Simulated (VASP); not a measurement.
## Shielding tensors and field gradients of CdF2

Wanted: the shieldings and field gradients at the nuclei of CdF2. The cell has space group Pnma, a computed entry that need not be the common form of this compound. The start is a computed cell from the Materials Project.

Calculated with VASP 6.6.1; LDA; plane waves and PAW (Cd, F), in the first sound run; inputs show where later runs differ.

## Step 1: The structure

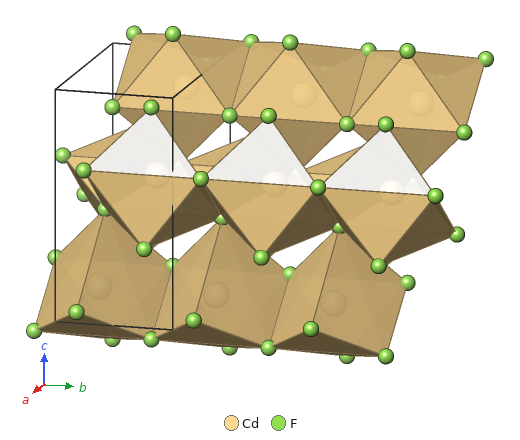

The cell as given, slightly off an axis (cadmium orange, fluorine green). 1×3×1 cells are drawn. Some periodic images of atoms are drawn too.

## Step 2: Ground state

Linear response needs an insulator, so the gap is checked first.

INCAR

```
SYSTEM = CdF2
PREC = Accurate
ENCUT = 520
EDIFF = 1E-07
NELM = 100
ISMEAR = 0
SIGMA = 0.01
LREAL = .FALSE.
ALGO = Normal
GGA = CA
NBANDS = 64
LORBIT = 11
LWAVE = .FALSE.
LCHARG = .FALSE.
KPAR = 4
NCORE = 2
```

POSCAR

```
CdF2
1.0
    5.8445734900      0.0000000000      0.0000000000
    0.0000000000      3.5602146600      0.0000000000
    0.0000000000      0.0000000000      6.9500135200
Cd F
4 8
Direct
    0.7533282400      0.7500000000      0.6091244100
    0.2533282400      0.7500000000      0.8908755900
    0.2466717600      0.2500000000      0.3908755900
    0.7466717600      0.2500000000      0.1091244100
    0.9842860800      0.7500000000      0.3364352400
    0.4842860800      0.7500000000      0.1635647600
    0.0157139200      0.2500000000      0.6635647600
    0.5157139200      0.2500000000      0.8364352400
    0.8583473200      0.7500000000      0.9219755500
    0.3583473200      0.7500000000      0.5780244500
    0.1416526800      0.2500000000      0.0780244500
    0.6416526800      0.2500000000      0.4219755500
```

KPOINTS

```
Automatic mesh
0
Gamma
3 5 3
0 0 0
```

Potentials, in the order of the species: Cd and F (PBE family, release 64).

Command:

```console
mpirun -np 8 vasp_std
```

Log:

```text
[banner, memory and clock lines left out]
running    8 mpi-ranks, on    1 nodes
 distrk:  each k-point on    2 cores,    4 groups
 distr:  one band on    2 cores,    1 groups

 POSCAR found type information on POSCAR CdF
 POSCAR found :  2 types and      12 ions
|                                                                             |
|               ----> ADVICE to this user running VASP <----                  |
|                                                                             |
|     You enforced a specific xc type in the INCAR file but a different       |
|     [... a line on the potential file left out ...]
|     I HOPE YOU KNOW WHAT YOU ARE DOING!                                     |
|                                                                             |

 LDA part: xc-table for (Slater(with rela. corr.)+CA(PZ))
 , standard interpolation
 POSCAR, INCAR and KPOINTS ok, starting setup
 FFT: planning ... GRIDC
 FFT: planning ... GRID_SOFT
 FFT: planning ... GRID
 WAVECAR not read
 entering main loop
       N       E                     dE             d eps       ncg     rms          rms(c)
DAV:   1     0.100410965321E+04    0.10041E+04   -0.59313E+04  1536   0.169E+03
DAV:   2     0.152182463097E+02   -0.98889E+03   -0.95192E+03  1672   0.459E+02
DAV:   3    -0.558734585051E+02   -0.71092E+02   -0.70632E+02  1744   0.134E+02
DAV:   4    -0.565970307908E+02   -0.72357E+00   -0.72301E+00  1688   0.148E+01
DAV:   5    -0.566004699626E+02   -0.34392E-02   -0.34389E-02  1656   0.966E-01    0.173E+01
DAV:   6    -0.509236827670E+02    0.56768E+01   -0.16303E+01  2272   0.483E+01    0.134E+01
DAV:   7    -0.510320825786E+02   -0.10840E+00   -0.34212E+00  1584   0.102E+01    0.898E+00
DAV:   8    -0.509679456358E+02    0.64137E-01   -0.14153E+00  1664   0.626E+00    0.242E+00
DAV:   9    -0.508483575793E+02    0.11959E+00   -0.34193E-01  2360   0.467E+00    0.398E-01
DAV:  10    -0.508503408865E+02   -0.19833E-02   -0.36940E-02  1560   0.100E+00    0.255E-01
DAV:  11    -0.508503463723E+02   -0.54858E-05   -0.84251E-04  1760   0.172E-01    0.890E-02
DAV:  12    -0.508503521553E+02   -0.57830E-05   -0.17021E-04  1656   0.955E-02    0.194E-02
DAV:  13    -0.508503521636E+02   -0.83528E-08   -0.93579E-06  1752   0.248E-02    0.397E-03
DAV:  14    -0.508503521568E+02    0.68630E-08   -0.15384E-06  1648   0.828E-03    0.194E-03
DAV:  15    -0.508503521070E+02    0.49753E-07   -0.26485E-07  1248   0.476E-03
   1 F= -.50850352E+02 E0= -.50850352E+02  d E =-.234452E-19
```

Wall time 12 s (8 MPI ranks of Intel Xeon 6975P-C (Granite Rapids), shared host); peak memory 1.4 GiB.

The logs omit lines about the potential files and the build; timing stands in the text.

From OUTCAR (step 2):

```text
ion  position               nearest neighbor table
   1  0.753  0.750  0.609-   9 2.26  12 2.30  12 2.30  10 2.32   5 2.33   7 2.38   7 2.38   8 2.76
                             8 2.76   2 3.52   2 3.52   3 3.71   3 3.71   3 3.77   3 3.77
   2  0.253  0.750  0.891-  10 2.26  11 2.30  11 2.30   9 2.32   6 2.33   8 2.38   8 2.38   7 2.76
                             7 2.76   1 3.52   1 3.52   4 3.71   4 3.71   4 3.77   4 3.77
   3  0.247  0.250  0.391-  11 2.26  10 2.30  10 2.30  12 2.32   7 2.33   5 2.38   5 2.38   6 2.76
                             6 2.76   4 3.52   4 3.52   1 3.71   1 3.71   1 3.77   1 3.77
   4  0.747  0.250  0.109-  12 2.26   9 2.30   9 2.30  11 2.32   8 2.33   6 2.38   6 2.38   5 2.76
                             5 2.76   3 3.52   3 3.52   2 3.71   2 3.71   2 3.77   2 3.77
   5  0.984  0.750  0.336-   1 2.33   3 2.38   3 2.38   4 2.76   4 2.76
   6  0.484  0.750  0.164-   2 2.33   4 2.38   4 2.38   3 2.76   3 2.76
   7  0.016  0.250  0.664-   3 2.33   1 2.38   1 2.38   2 2.76   2 2.76
   8  0.516  0.250  0.836-   4 2.33   2 2.38   2 2.38   1 2.76   1 2.76
   9  0.858  0.750  0.922-   1 2.26   4 2.30   4 2.30   2 2.32
  10  0.358  0.750  0.578-   2 2.26   3 2.30   3 2.30   1 2.32
  11  0.142  0.250  0.078-   3 2.26   2 2.30   2 2.30   4 2.32
  12  0.642  0.250  0.422-   4 2.26   1 2.30   1 2.30   3 2.32

  LATTYP: Found a simple orthorhombic cell.
 ALAT       =     3.5602146600
 B/A-ratio  =     1.6416351395
 C/A-ratio  =     1.9521332795

 Subroutine GETGRP returns: Found  8 space group operations
 (whereof  2 operations were pure point group operations)

The static configuration has the point symmetry S_2 .
 The point group associated with its full space group is D_2h.

 Found     12 irreducible k-points:

   k-points           NKPTS =     12   k-points in BZ     NKDIM =     12   number of bands    NBANDS=     64

   dimension x,y,z NGX =    48 NGY =   28 NGZ =   54
   dimension x,y,z NGXF=    96 NGYF=   56 NGZF=  108

   ENCUT  =  520.0 eV  38.22 Ry    6.18 a.u.  10.87  6.62 12.92*2*pi/ulx,y,z

   NELECT =     104.0000    total number of electrons

 k-points in reciprocal lattice and weights: Automatic mesh
   0.00000000  0.00000000  0.00000000       0.022
   0.33333333  0.00000000  0.00000000       0.044
   0.00000000  0.20000000  0.00000000       0.044
   0.33333333  0.20000000  0.00000000       0.089
   0.00000000  0.40000000  0.00000000       0.044
   0.33333333  0.40000000  0.00000000       0.089
   0.00000000  0.00000000  0.33333333       0.044
   0.33333333  0.00000000  0.33333333       0.089
   0.00000000  0.20000000  0.33333333       0.089
   0.33333333  0.20000000  0.33333333       0.178
   0.00000000  0.40000000  0.33333333       0.089
   0.33333333  0.40000000  0.33333333       0.178

 average (electrostatic) potential at core
       1 -38.7072       2 -38.7072       3 -38.7072       4 -38.7072       5 -77.0394
       6 -77.0394       7 -77.0394       8 -77.0394       9 -77.5875      10 -77.5875
      11 -77.5875      12 -77.5875

 E-fermi :  -1.3305

 k-point     1 :       0.0000    0.0000    0.0000
  band No.  band energies     occupation
    ...
     48      -1.7296      2.00000
     49      -1.7128      2.00000
     50      -1.6813      2.00000
     51      -1.5998      2.00000
     52      -1.4306      2.00000
     53       1.2854      0.00000
     54       5.0626      0.00000
     55       5.6288      0.00000
     56       5.8991      0.00000
     57       7.6719      0.00000
    ...

 k-point     2 :       0.3333    0.0000    0.0000
  band No.  band energies     occupation
    ...
     48      -1.6841      2.00000
     49      -1.6660      2.00000
     50      -1.6610      2.00000
     51      -1.5863      2.00000
     52      -1.5387      2.00000
     53       2.4493      0.00000
     54       4.4859      0.00000
     55       5.3538      0.00000
     56       5.7114      0.00000
     57       8.0255      0.00000
    ...

 k-point     3 :       0.0000    0.2000    0.0000
  band No.  band energies     occupation
    ...
     48      -1.6990      2.00000
     49      -1.6115      2.00000
     50      -1.5592      2.00000
     51      -1.5111      2.00000
     52      -1.4728      2.00000
     53       2.4340      0.00000
     54       5.4602      0.00000
     55       5.7745      0.00000
     56       5.9374      0.00000
     57       8.2693      0.00000
    ...

  Total       -5.3982054     -5.3224945     -5.4706878      0.0000000      0.0000000      0.0000000
  in kB      -59.8060786    -58.9672869    -60.6091032      0.0000000      0.0000000      0.0000000
  external PRESSURE =     -59.7941562 kB  Pullay stress =       0.0000000 kB

  energy-cutoff  :      520.00
  volume of cell :      144.62
      direct lattice vectors                 reciprocal lattice vectors
     5.844573490  0.000000000  0.000000000     0.171098884  0.000000000  0.000000000
     0.000000000  3.560214660  0.000000000     0.000000000  0.280881940  0.000000000
     0.000000000  0.000000000  6.950013520     0.000000000  0.000000000  0.143884612

 POSITION                                       TOTAL-FORCE (eV/Angst)
 -----------------------------------------------------------------------------------
      4.40288      2.67016      4.23342         0.072330     -0.000000     -0.058970
      1.48060      2.67016      6.19160         0.072330      0.000000      0.058970
      1.44169      0.89005      2.71659        -0.072330     -0.000000      0.058970
      4.36398      0.89005      0.75842        -0.072330      0.000000     -0.058970
      5.75273      2.67016      2.33823         0.031909     -0.000000      0.115526
      2.83045      2.67016      1.13678         0.031909     -0.000000     -0.115526
      0.09184      0.89005      4.61178        -0.031909     -0.000000     -0.115526
      3.01413      0.89005      5.81324        -0.031909     -0.000000      0.115526
      5.01667      2.67016      6.40774         0.034542     -0.000000     -0.019958
      2.09439      2.67016      4.01728         0.034542     -0.000000      0.019958
      0.82790      0.89005      0.54227        -0.034542      0.000000      0.019958
      3.75019      0.89005      2.93274        -0.034542      0.000000     -0.019958
 -----------------------------------------------------------------------------------
    total drift:                                0.000000     -0.000000      0.000000

  FREE ENERGIE OF THE ION-ELECTRON SYSTEM (eV)
  ---------------------------------------------------
  free  energy   TOTEN  =       -50.8503521070 eV

  energy  without entropy=      -50.8503521070  energy(sigma->0) =      -50.85035211

 total charge
# of ion       s       p       d       tot
------------------------------------------
    1        0.242   0.203   9.675  10.119
    2        0.242   0.203   9.675  10.119
    3        0.242   0.203   9.675  10.119
    4        0.242   0.203   9.675  10.119
    5        1.730   4.295   0.000   6.025
    6        1.730   4.295   0.000   6.025
    7        1.730   4.295   0.000   6.025
    8        1.730   4.295   0.000   6.025
    9        1.731   4.313   0.000   6.045
   10        1.731   4.313   0.000   6.045
   11        1.731   4.313   0.000   6.045
   12        1.731   4.313   0.000   6.045
--------------------------------------------------
tot         14.813  35.244  38.699  88.755

[... 3 further parts left out ...]
```

The gap is read on the k-mesh alone, so it is an upper bound where the band edges lie off the mesh. The PAW data sets were made with PBE, though LDA sets exist; this is a small mismatch.

A gap read on the k-mesh alone can miss the band edges.

This step gave:

| Item | Value |
| --- | --- |
| free energy (TOTEN) | -50.8504 eV |
| Fermi energy | -1.331 eV |
| pressure | -5.979 GPa |
| gap on the k-mesh | 2.677 eV |
| least direct gap on the k-mesh | 2.716 eV |

The cell has a gap of 2.68 eV on this mesh and a pressure of -6.0 GPa, which holds the misfit of the given cell and coordinates with this functional, and any error of cutoff, mesh and data sets. Spin-orbit coupling is left out, which can shift or reorder these edges. Forces of up to 0.12 eV/Å remain in these settings, with PBE data sets under LDA.

[end of part 1 of 3]

[Lines on the potential files, build, host, timing and source positions are cut from VASP's logs without a mark.]

[Logs are printed without paths, hosts, clocks, repeated set-up lines and the standing remarks that a program may print on its own settings, such as how far it seeks lower states.]

[Hosts, paths, dates, database ids (printed as entryN), source tags and the programs' standing remarks are cut or masked in the printed files.]
